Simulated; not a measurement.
# Heat carried by phonons in CsSnBr3 (Pm-3m), part 4 of 4

Wanted: κ(T), lifetimes and mean free paths for CsSnBr3. The starting cell is a computed one from a database.

DFT PBEsol, scalar-relativistic, plane waves, PAW.

So far, highest frequency (cm⁻¹): step 5 (stability check by linear response) 161. The relaxed cell has a = 5.765 Å (conventional setting).

## 6. Sampling the crystal at temperature (continued)

300 K; each column in its own order of rank; one wavevector of each set of like ones; translations left out; no LO-TO term. Modes at 300K, by row, the first 40 of 57 rows:

```
q1   q2   q3  rank  harmonic (cm⁻¹)  gaussian (cm⁻¹)  gaussian error (cm⁻¹)  hessian (cm⁻¹)  hessian error (cm⁻¹)  path integral (cm⁻¹)  path integral error (cm⁻¹)
 0    0    0     1              -58             37.8                    0.5            31.1                   3.2                     -                           -
 0    0    0     2              -58             37.8                    0.5            31.1                   3.2                     -                           -
 0    0    0     3              -58             37.8                    0.5            31.1                   3.2                     -                           -
 0    0    0     4               10             39.5                    1.4            32.4                   1.7                     -                           -
 0    0    0     5               10             39.5                    1.4            32.4                   1.7                     -                           -
 0    0    0     6               10             39.5                    1.4            32.4                   1.7                     -                           -
 0    0    0     7             17.5             48.9                    1.2            43.1                   2.5                     -                           -
 0    0    0     8             17.5             48.9                    1.2            43.1                   2.5                     -                           -
 0    0    0     9             17.5             48.9                    1.2            43.1                   2.5                     -                           -
 0    0    0    10             55.5             85.3                    2.2            77.8                   3.5                     -                           -
 0    0    0    11             55.5             85.3                    2.2            77.8                   3.5                     -                           -
 0    0    0    12             55.5             85.3                    2.2            77.8                   3.5                     -                           -
 0    0  0.5     1              8.3             27.5                    0.5            22.4                   1.7                     -                           -
 0    0  0.5     2              8.3             27.5                    0.5            22.4                   1.7                     -                           -
 0    0  0.5     3             12.3             30.3                    0.7            23.3                   2.3                     -                           -
 0    0  0.5     4             12.3             30.3                    0.7            23.3                   2.3                     -                           -
 0    0  0.5     5               28             44.5                    1.5            36.9                   3.6                     -                           -
 0    0  0.5     6               28             46.7                      1            38.8                   2.4                     -                           -
 0    0  0.5     7             28.4             46.7                      1            38.8                   2.4                     -                           -
 0    0  0.5     8             30.6             47.4                    0.5            38.9                   3.1                     -                           -
 0    0  0.5     9             30.6             48.3                    1.1              43                   2.1                     -                           -
 0    0  0.5    10             36.6             48.3                    1.1              43                   2.1                     -                           -
 0    0  0.5    11             37.4             49.9                    1.3            43.8                   2.4                     -                           -
 0    0  0.5    12               61             86.7                    0.9            79.3                   2.2                     -                           -
 0    0  0.5    13               61             86.7                    0.9            79.3                   2.2                     -                           -
 0    0  0.5    14              122            123.4                    0.7             116                   1.9                     -                           -
 0    0  0.5    15              153            150.7                      3           142.5                   4.4                     -                           -
 0  0.5  0.5     1            -28.7             17.4                      1           -10.5                  10.1                     -                           -
 0  0.5  0.5     2               11             32.9                    0.8            21.4                     4                     -                           -
 0  0.5  0.5     3               11             35.2                    0.3            27.8                     2                     -                           -
 0  0.5  0.5     4             14.7             35.2                    0.3            27.8                     2                     -                           -
 0  0.5  0.5     5             30.4             39.2                    0.5            37.1                   1.1                     -                           -
 0  0.5  0.5     6             30.4               45                    0.8            37.6                   2.2                     -                           -
 0  0.5  0.5     7               34               45                    0.8            37.6                   2.2                     -                           -
 0  0.5  0.5     8               34             45.2                    0.6            38.2                   1.8                     -                           -
 0  0.5  0.5     9               34             45.2                    0.6            38.2                   1.8                     -                           -
 0  0.5  0.5    10             56.9             68.6                    1.5            63.4                   2.4                     -                           -
 0  0.5  0.5    11             65.3             87.6                    1.2            80.3                   2.5                     -                           -
 0  0.5  0.5    12            121.7            121.1                    0.6           113.6                   1.9                     -                           -
 0  0.5  0.5    13            121.7            121.1                    0.6           113.6                   1.9                     -                           -
```

By temperature, by row:

```csv
T (K),verdict,pressure (GPa),error (GPa),vibrational free energy (eV/cell),entropy (J/mol-cell/K),free energy beyond the Gaussian (eV/cell),"mean-square displacement of the first Cs, sum over three axes, rings (Å²)",rings doubtful
100,unstable,0.2819,0.0089,-0.07033,171.2,-,-,-
300,unconfirmed,0.5874,0.017,-0.5636,285.8,-,-,-
```

Table of lowest frequency on the supercell's wavevectors (translations apart) by temperature:

```csv
temperature (K),harmonic (cm⁻¹),gaussian (cm⁻¹),hessian (cm⁻¹)
100.0,-58.0,8.79,-14.4
300.0,-58.0,16.9,-10.5
```

Free-energy Hessian at 300 K, interpolated by phonopy, no LO-TO term. The phonon branches at the labelled points (cm⁻¹):

```
    point  branch 1  branch 2  branch 3  branch 4  branch 12  branch 13  branch 14  branch 15
        Γ         0         0         0        31         43         78         78         78
        X        22        22        23        23         79         79        116        142
        M       -10        21        28        28        114        114        128        148
        Γ         0         0         0        31         43         78         78         78
        R       -10       -10       -10        31        112        128        128        150
        X        22        22        23        23         79         79        116        142
jump to R       -10       -10       -10        31        112        128        128        150
        M       -10        21        28        28        114        114        128        148
```

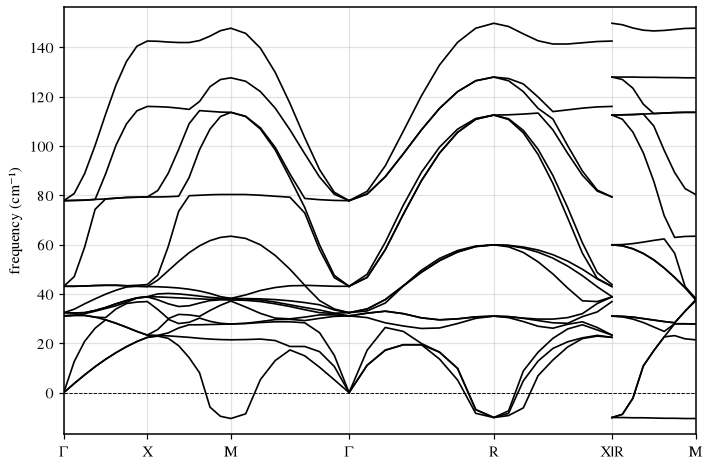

Phonon branches along the path.

On this path the spectrum ends at 150 cm⁻¹ (at R). The lowest value on the path is -10 cm⁻¹ at M (imaginary, drawn negative).

## 7. Summary of results

| Property | Result |
| --- | --- |
| 100 K | unstable; softest mode -14.4 cm⁻¹ (harmonic -58.0); pressure 0.282 GPa |
| 300 K | unconfirmed; softest mode -10.5 cm⁻¹ (harmonic -58.0); pressure 0.587 GPa |

The harmonic spectrum has imaginary modes, so the conductivity step was dropped and the crystal was sampled at temperature instead. The harmonic crystal is unstable (lowest mode 58i cm⁻¹). No temperature that gave a result was judged stable. The free-energy curvature lies below the Gaussian's frequency because the cubic (bubble) term lowers it; of these two only the curvature can turn negative. At 300 K the largest relative shift among harmonically stable modes above 20 cm⁻¹ that exceeds three times its error is at q = (0, 0, 0.5): 30.6 cm⁻¹ becomes 43 ± 2.1 cm⁻¹, matching modes by rank. The pressure column includes 0.20 GPa of the lattice at rest on the supercell's coarser k-mesh; in the Gaussian the ions' motion adds +0.39 GPa at 300 K, from the supercell's own modes alone. The run ended at its frame limit. At 300 K the errors stayed above their target. At 300 K the frequencies were still moving. The path-integral sampling failed its own checks at 100 and 300 K, so those columns are empty. The cell is held fixed, the 40-atom supercell samples only its own wavevectors, and LO–TO splitting and linewidths are not included; the verdicts are statistical. The PAW files were made for PBE and are used here under another functional, for which the program regenerates the frozen cores.

Measured cost of this study's runs, whether or not they are used above (PBEsol, CsSnBr3, cutoff 420 eV), all on 8 threads of Arm Neoverse V1, shared host:

| run | atoms | k-mesh | q-mesh | supercell | runs | wall time |
| --- | --- | --- | --- | --- | --- | --- |
| SCF | 5 | 4×4×4 | – | – | 1 | 1.4 s |
| cell relaxation | 5 | 6×6×6 | – | – | 2 | 5 to 5.1 s each |
| DFPT phonons | 5 | 4×4×4 | 2×2×2 | – | 1 | 76 s |
| finite-displacement phonons, self-consistent phonons and interpolated qmesh | 5 in the unit cell | 4×4×4 | – | 2×2×2 | 1 | 34 min |

[Logs are printed without paths, hosts, clocks, repeated set-up lines and the standing remarks that a program may print on its own settings, such as how far it seeks lower states.]

[Hosts, paths, dates, database ids (printed as entryN), source tags and the programs' standing remarks are cut or masked in the printed files.]

[A step with changed settings may run another functional than the one named; its input shows which.]
